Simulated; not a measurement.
# Which axis? Three views of Li₄WO₅

Li₄WO₅, tetragonal, space group I4 (No. 79), a = 6.554 Å and c = 4.096 Å. The picture shows the structure after relaxing cell and atoms with PBEsol.

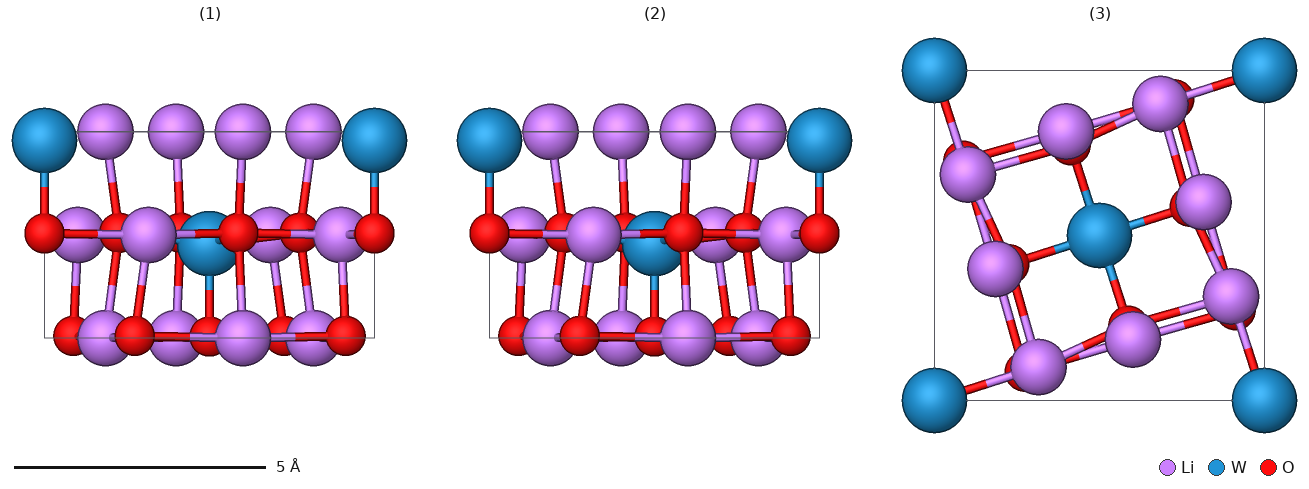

**Which panel looks down c?** Panel (3). Down c the outline of a tetragonal cell is a square, 6.55 Å on a side. The other two show rectangles of 6.55 by 4.10 Å.

Atoms that lie behind one another merge in such a view: the 30 balls drawn show at 26 places down a, 26 places down b and 21 places down c.

The structure is taken as given: this run doesn't tell whether it is the form that the compound takes at room conditions.

Measured cost: 4.4 min on 1 thread of Arm Neoverse N1, shared host (cell relaxation, PBEsol, Li4WO5, 10 atoms, k-mesh 8×8×8, cutoff 420 eV).
